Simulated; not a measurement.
## Run report: CH$_{4}$BOSi (charge +1), single-point calculation

The run: single-point calculation of CH$_{4}$BOSi, charge +1. Method and program: RKS PBE0-D4/def2-TZVPP.

The geometry comes from this level: PBE0-D4/def2-TZVP.

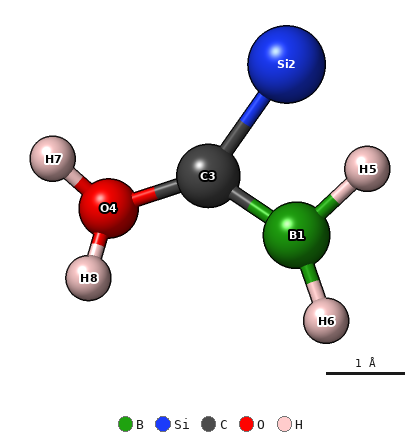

*The structure as given in the input (ball-and-stick view, seen at a tilt; atoms are numbered from 1 in the order of the input).*

Bond lengths as drawn: B–C 1.44 Å, B–H 1.18 to 1.28 Å, C–O 1.43 Å, C–Si 1.77 Å and H–O 0.97 Å.

**Input file**
```yaml
crystal:
  periodic: [false, false, false]
  atoms:
    - {symbol: B, position_ang: [-0.716000, 0.788600, -0.459175]}
    - {symbol: Si, position_ang: [1.157178, 1.545636, 0.462649]}
    - {symbol: C, position_ang: [0.291952, 0.020974, 0.217352]}
    - {symbol: O, position_ang: [0.336315, -1.367876, 0.551242]}
    - {symbol: H, position_ang: [-0.291359, 1.994511, -0.447866]}
    - {symbol: H, position_ang: [-1.761939, 0.707824, -1.008735]}
    - {symbol: H, position_ang: [1.223448, -1.749554, 0.673177]}
    - {symbol: H, position_ang: [-0.239596, -1.940116, 0.011353]}
basis:
  gaussian: {orbitals: def2-TZVPP}
total_charge: 1
hamiltonian: {xc: pbe0, dispersion: d4}
output: {orbitals: {seedname: orbitals}}
```

Launched with:
```bash
dft run in.yaml --threads 2 --pin off --events-out ev --progress --plain --max-ram 4352MiB
```

**What the program printed**
```
Functional definition: PBE0
  name "PBE0"
  cite "Adamo & Barone, J. Chem. Phys. 110, 6158 (1999) doi:10.1063/1.478522"
  cite "Perdew, Burke & Ernzerhof, Phys. Rev. Lett. 77, 3865 (1996) doi:10.1103/PhysRevLett.77.3865"
  parent pbe
  parameter a = 0.25
  parameter kappa = 0.804
  parameter beta = 0.06672455060314922
  exchange = (1 - a)*pbe_x(kappa = kappa, mu = beta*pi^2/3) + a*exact_x
  correlation = pbe_c(beta = beta)
1027 factors; their error is unknown
mean field evaluation 1: about -11670.7753 eV, gradient 8.5e1 eV
mean field evaluation 2: about -11624.2399 eV, gradient 1.5e2 eV
mean field evaluation 4: about -11686.3108 eV, gradient 1.2e1 eV
mean field evaluation 8: about -11686.6354 eV, gradient 1.6e-1 eV
mean field evaluation 16: about -11686.6571 eV, gradient 9.8e-5 eV
mean field -11686.65711815 eV, -429.4767275913 hartree, gradient 2.5e-5 eV, S^2 0.000000; 0 other end points of the search recorded, 0 dependent functions left out
reference -11686.65714834 eV, -429.4767287010 hartree; 18, 18 occupied and 173, 173 virtual orbitals, 1027 factors
Total energy: -11686.77136678 eV, -429.4809261511 hartree
```

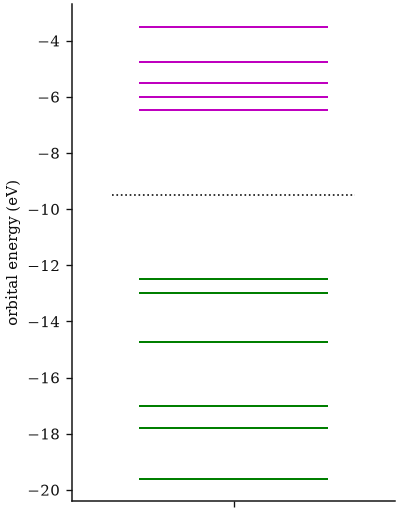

*Orbital energies near the frontier; the dotted line parts filled from empty levels, and levels within 0.02 eV of each other stand side by side.*

Highest filled −12.50 eV, lowest empty −6.46 eV, 6.04 eV apart.

**Results in brief**

```csv
quantity,value
outcome,converged
total energy,−11686.7714 eV
mean-field energy,−11686.6571 eV
dispersion energy,−0.1142 eV
SCF solution under orbital rotations,stable
HOMO,−12.50 eV
LUMO,−6.46 eV
hardware,"2 threads of Arm Neoverse V2, 23 GiB of memory available, shared host"
wall time,2.9 s (CPU time 5.6 s)
peak memory,0.38 GiB
```
